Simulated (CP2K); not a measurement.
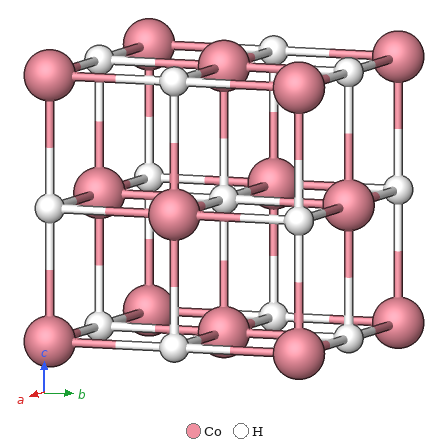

System: CoH, space group Fm-3m (No. 225). The picture shows the conventional cell.

Structure:
```cif
data_structure
_symmetry_space_group_name_H-M 'P 1'
_symmetry_Int_Tables_number 1
_cell_length_a 2.6063
_cell_length_b 2.6063
_cell_length_c 2.6063
_cell_angle_alpha 60.000
_cell_angle_beta 60.000
_cell_angle_gamma 60.000
_cell_volume 12.52
loop_
_atom_site_label
_atom_site_type_symbol
_atom_site_fract_x
_atom_site_fract_y
_atom_site_fract_z
_atom_site_occupancy
Co1 Co 0.00000 0.00000 0.00000 1
H1 H 0.50000 0.50000 0.50000 1
```

Computed with CP2K 2026.2: DFT in Gaussian orbitals with a plane-wave density, collinear spins; energies at scaled volumes of the given cell, shape and fractions fixed, counted from the fit's minimum, third-order Birch-Murnaghan fit. Level: PBE, collinear spin.

- k mesh: 12×12×12
- occupations: Fermi–Dirac
- smearing width: 0.05 eV
- potentials: GTH PBE with UZH TZVP basis
- density cutoff: 11560 eV
- program settings: ngrids 5, basis sets Co TZVP-MOLOPT-PBE-GTH-q17, basis sets H TZVP-MOLOPT-PBE-GTH-q1, cutoff ry 850 Ry, rel cutoff ry 60 Ry

Describe the result: the energy and pressure against volume. The volume takes the values 5.8841, 6.0092, 6.1344, 6.2596, 6.3848, 6.5100, 6.6352 Å³/atom.

A third-order Birch–Murnaghan fit gives V0 = 6.38 Å³/atom, B0 = 203 GPa and B′ = 5.4. The energy is 29.03 meV/atom at volume 5.8841 Å³/atom and 5.91 meV/atom at 6.6352 Å³/atom; the lowest computed point is at volume 6.3848 Å³/atom (0.01 meV/atom), in a single well. The pressure falls from 20.31 GPa at volume 5.8841 Å³/atom to −7.05 GPa at 6.6352 Å³/atom, and changes sign near 6.38 Å³/atom.

```tsv
volume (Å³/atom)	energy (meV/atom)	pressure (GPa)
5.8841	29.03	20.31
6.0092	15.55	14.29
6.1344	6.53	8.91
6.2596	1.48	4.10
6.3848	0.01	-0.16
6.5100	1.61	-3.86
6.6352	5.91	-7.05
```

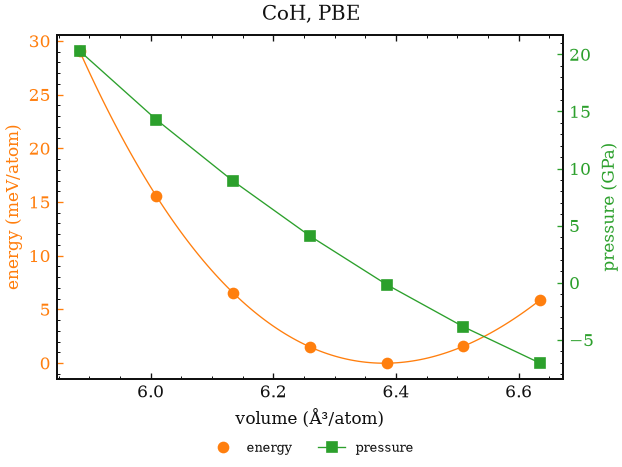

Run time: the PBE equation of state behind this (2 atoms in its input) took 72 min (wall time) on one thread of Arm Neoverse N1. The host was shared with other jobs.
